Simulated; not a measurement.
**Geometry relaxation, with input and output: W₈HO₂₄ (part 1 of 4)**

System: W₈HO₂₄ (defect cell, 33 atoms in the cell).
Method: DFT PBE+U, scalar-relativistic, plane waves, PAW, Ueff = 6.2 eV on W d, spin-polarised.

The structure derives from a Materials Project entry. It belongs to a series of runs on one base structure; here: H interstitial, charge +0, atoms relaxed at the host's cell.

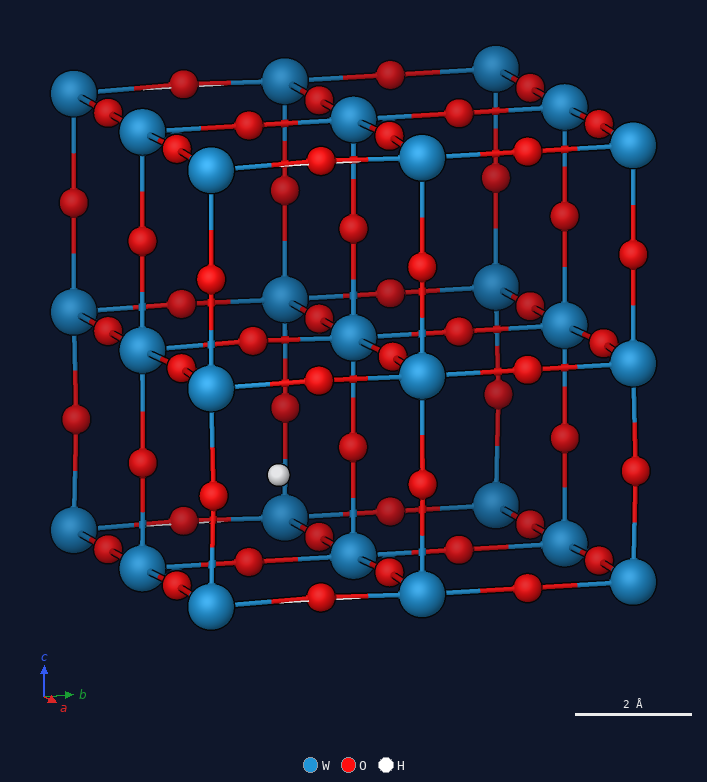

Fig. 1: The structure as given in the input (ball-and-stick view of the cell of the calculation, seen slightly off an axis). An atom can appear more than once, as a periodic image.

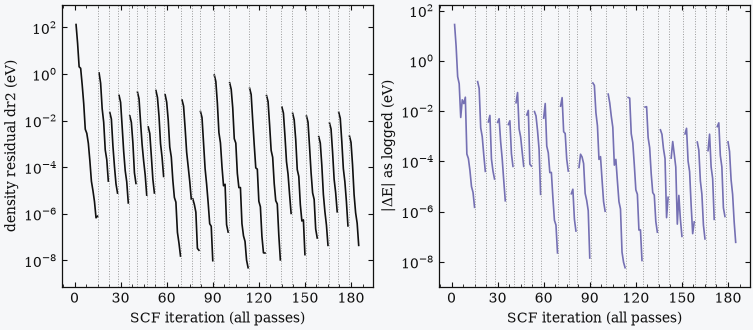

Fig. 2: Convergence of the self-consistent field: density residual dr2 and size of the energy change against the SCF iteration. The dotted lines part the SCF passes of the relaxation: geometry steps, rejected trials and re-solves on a re-selected basis. The 23 passes take 5 to 15 iterations each, 185 in all.

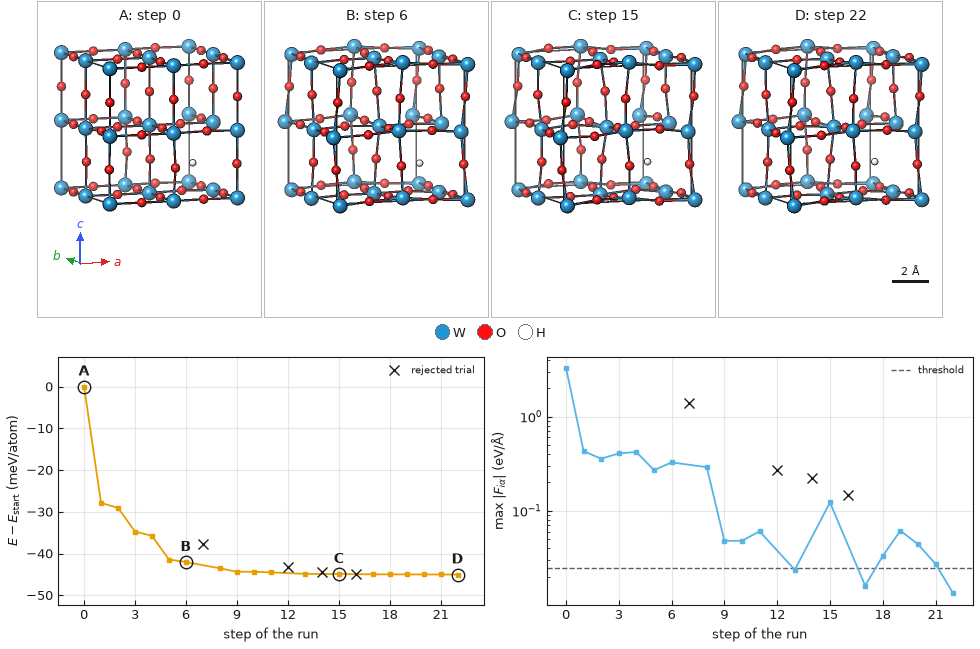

Fig. 3: Frames of the relaxation (ball-and-stick view of the cell of the calculation, seen slightly off an axis) above the curves, on which the letters mark them (the first geometry is step 0 here and step 1 in the log).

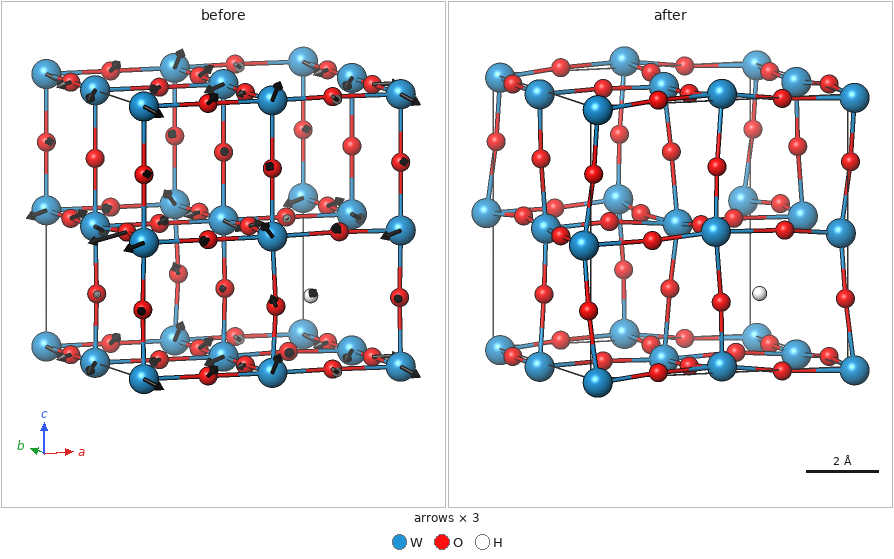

Fig. 4: Before (left) and after (right) the relaxation, at one scale (ball-and-stick view of the cell of the calculation, seen slightly off an axis). The black arrows give the displacements, magnified 3 times. The atom that moves furthest is O28 (0.39 Å). Largest moves by element: O 0.39 Å, W 0.27 Å, H 0.13 Å. The cell stays as it was. Among the contacts that change: W8–O25 1.877 → 2.051 Å, W4–O25 1.952 → 1.815 Å, W1–O21 1.914 → 2.048 Å, W4–O12 1.914 → 2.037 Å. Among the angles that change: O19–W5–O28 99.0° → 81.3°, W5–O17–W7 180.0° → 166.3°, W1–O32–W5 180.0° → 166.8°. The energy falls by 45.0 meV per atom in 22 geometry steps. Largest force component: 3.3 eV/Å at the start, 0.013 eV/Å at the end. The line search rejected the trial steps at points 7, 12, 14, 16 (counted from 0) and went back. (Atoms are counted from 1 in the order of the input.)

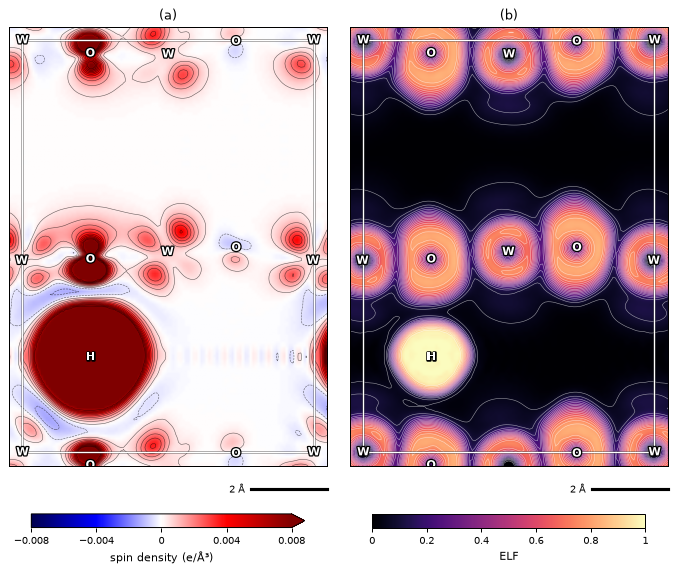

Fig. 5: (a) magnetisation density (up minus down); (b) ELF on the (101̄) plane of the calculation cell. Atoms in the plane: W, O and H. W–O (1.81 Å): the ELF peaks at about 0.80 in the valence shell of O, 0.5 Å from its nucleus, and drops to about 0.30 between the two atoms. W–O (2.05 Å): the ELF peaks at about 0.85 in the valence shell of O, 0.6 Å from its nucleus, and drops to about 0.20 between the two atoms. The strong features right at W lie inside the PAW spheres (semicore, d or f shells) and say nothing about bonding. The spin density sits on H: +0.8 μB in one cell of 33 atoms: a single local moment. The cell of the calculation (33 atoms) carries 1.0 μB net. In a PAW calculation such maps are meaningful between the atoms, not at the nuclei.

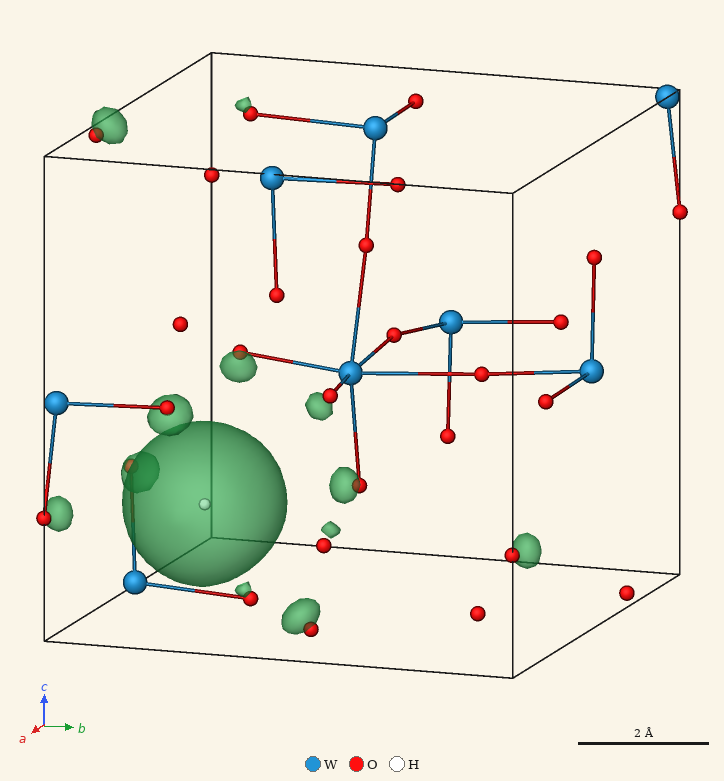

Fig. 6: Isosurface of the spin density (up minus down) at +0.015 e/Å³ (green), seen slightly off an axis. Sticks mark near contacts. The outline is the calculation cell. The spin density sits on H: +0.8 μB in one cell of 33 atoms: a single local moment. The cell of the calculation (33 atoms) carries 1.0 μB net.

The input that produced these results follows, with the program's output.

Input file:
```yaml
crystal:
  lattice:
    - [0.0, -7.6543932698, 0.0]
    - [7.6543932698, 0.0, 0.0]
    - [0.0, 0.0, 7.6543932698]
  atoms:
    - { symbol: W, position: [0.0, 0.0, 0.5] }
    - { symbol: W, position: [0.0, 0.0, 0.0] }
    - { symbol: W, position: [0.5, 0.0, 0.5] }
    - { symbol: W, position: [0.5, 0.0, 0.0] }
    - { symbol: W, position: [0.0, 0.5, 0.5] }
    - { symbol: W, position: [0.0, 0.5, 0.0] }
    - { symbol: W, position: [0.5, 0.5, 0.5] }
    - { symbol: W, position: [0.5, 0.5, 0.0] }
    - { symbol: O, position: [-0.0019434882, 0.0066154039, 0.2532608642], spin: 0.077 }
    - { symbol: O, position: [0.0, 0.0, 0.75] }
    - { symbol: O, position: [0.512740597, -0.0034620773, 0.244049856], spin: 0.077 }
    - { symbol: O, position: [0.5, 0.0, 0.75] }
    - { symbol: O, position: [0.0058213876, 0.4991555526, 0.2528427637], spin: 0.077 }
    - { symbol: O, position: [0.0, 0.5, 0.75] }
    - { symbol: O, position: [0.5041199577, 0.4974449934, 0.2504154051], spin: 0.077 }
    - { symbol: O, position: [0.5, 0.5, 0.75] }
    - { symbol: O, position: [0.25, 0.5, 0.5] }
    - { symbol: O, position: [0.25, 0.5, 0.0] }
    - { symbol: O, position: [0.7482709983, 0.5121941766, 0.4996330179], spin: 0.077 }
    - { symbol: O, position: [0.7538534393, 0.5024430312, 0.0069638713], spin: 0.077 }
    - { symbol: O, position: [0.25, 0.0, 0.5] }
    - { symbol: O, position: [0.25, 0.0, 0.0] }
    - { symbol: O, position: [0.7637063317, 0.0066675727, 0.5048774267], spin: 0.077 }
    - { symbol: O, position: [0.7368417334, 0.0045748385, 0.0024570632], spin: 0.077 }
    - { symbol: O, position: [0.4920275985, 0.2548815245, -0.0011461693], spin: 0.077 }
    - { symbol: O, position: [0.5078483953, 0.2593062158, 0.5078366298], spin: 0.077 }
    - { symbol: O, position: [0.990036058, 0.2635358269, 0.004570068], spin: 0.077 }
    - { symbol: O, position: [1.0275572828, 0.2464920755, 0.508923986], spin: 0.077 }
    - { symbol: O, position: [0.5, 0.75, 0.0] }
    - { symbol: O, position: [0.5, 0.75, 0.5] }
    - { symbol: O, position: [1.0, 0.75, 0.0] }
    - { symbol: O, position: [1.0, 0.75, 0.5] }
    - { symbol: H, position: [0.7423949712, 0.2439120919, 0.2426891689], spin: 0.077 }
  host:
    lattice:
      - [3.8271966349, 0.0, 0.0]
      - [0.0, 3.8271966349, 0.0]
      - [0.0, 0.0, 3.8271966349]
    atoms:
      - { symbol: W, position: [0.0, 0.0, 0.0] }
      - { symbol: O, position: [0.0, 0.0, 0.5] }
      - { symbol: O, position: [0.0, 0.5, 0.0] }
      - { symbol: O, position: [0.5, 0.0, 0.0] }
basis:
  ecutwfc: 420
  xc_grid: 2
kpoints:
  mp_grid: { grid: [2, 2, 2], shift: [0.5, 0.5, 0.5] }
hamiltonian:
  xc: pbe
  hubbard: { sites: [{ species: W, l: d, u_eff: 6.2 }] }
scf:
  occupations: { method: gaussian, width: 0.01 }
output:
  forces: true
  stress: false
  eigenvalues: true
  populations: true
  charged_corrections: { defect_position: [0.75, 0.25, 0.25] }
  write_density: true
  write_potential: true
  elf: true
  volumetric_format: npy
magnetization:
  spin_polarized: true
relax:
  adjacent_minimum: "off"
  f_tol: 0.025
  max_steps: 45
```

Run as:
```bash
dft run input.yaml --threads 4 --pin off --max-ram 10240MiB --backend cpu --events-out ev --progress --plain --runs-dir out
```

What the program printed:
```
W: projections on atomic orbitals take those of the free atom [Kr 4d10 4f14] 5s2 5p6 5d4 6s2, of charge +0.00 (hamiltonian.pseudopotentials.projection_atoms); the dataset's partial waves leave at most 6.5e-5 of an orbital's norm unspanned inside its sphere
O: projections on atomic orbitals take those of the free atom [He] 2s2 2p4, of charge +0.00 (hamiltonian.pseudopotentials.projection_atoms); the dataset's partial waves leave at most 1.9e-8 of an orbital's norm unspanned inside its sphere
H: projections on atomic orbitals take those of the free atom 1s1, of charge +0.00 (hamiltonian.pseudopotentials.projection_atoms); the dataset's partial waves leave at most 1.2e-11 of an orbital's norm unspanned inside its sphere
Engine: dft, x86_64-unknown-linux-gnu
Pseudopotentials: kind: paw
Pseudopotential: W, paw, valence charge 14, recommended cutoff 420 eV (normal), W.paw
Pseudopotential: O, paw, valence charge 6, recommended cutoff 420 eV (normal), O.paw
Pseudopotential: H, paw, valence charge 1, recommended cutoff 420 eV (normal), H.paw
Functional definition: PBE
  parameter kappa = 0.804
  parameter beta = 0.06672455060314922
  exchange = pbe_x(kappa = kappa, mu = beta*pi^2/3)
  correlation = pbe_c(beta = beta)
Crystal: 33 atoms, lattice volume = 448.469 Å³
Basis set: ecut = 420 eV, 8733 PW (Γ), exchange–correlation on 108×108×108 points (8 copies of the dense FFT grid, shifted against one another)
Bands: 163, of which v1, the nominal top of the filled ones, is band 129 counted from 1 (128 counted from 0)
Symmetry: 1 space group operations
Space group: P1 (ITA 1), of the structure as read, at distance tolerance 7.7e-5 Å
Magnetic group: BNS 1.1 (UNI 1), of the structure as read, at distance tolerance 7.7e-5 Å
k-points: 4 of 8 (time reversal used)
Non-local potential: W, projectors of the file, l = 0: 3, l = 1: 2, l = 2: 2, l = 3: 1
Non-local potential: O, projectors of the file, l = 0: 2, l = 1: 2, l = 2: 1
Non-local potential: H, projectors of the file, l = 0: 2, l = 1: 1
PAW form: soft (Blöchl's): semilocal exchange-correlation on the pseudo side does not see the compensation charge
PAW one-centre angular grid: W, 590 points (default); XC on 64 Gauss nodes
PAW one-centre angular grid: O, 110 points (default); XC on 64 Gauss nodes
PAW one-centre angular grid: H, 110 points (default); XC on 64 Gauss nodes
Starting moments: Σ|m| = 1.001 μB on 13 of 33 sites
Initial wavefunctions: pseudopotential atomic-orbital guess
Functional: x = pbe(κ = 0.804, μ = 0.2195149727645171), c = pbe(β = 0.06672455060314922)
```

Run time: the PBE+U relaxation behind this (33 atoms in its input) needed 5.9 min of wall time on 4 threads of Intel Xeon 6975P-C (Granite Rapids), with a peak memory of 1.9 GiB. The machine was shared, so the time is rough. The program was a development build.
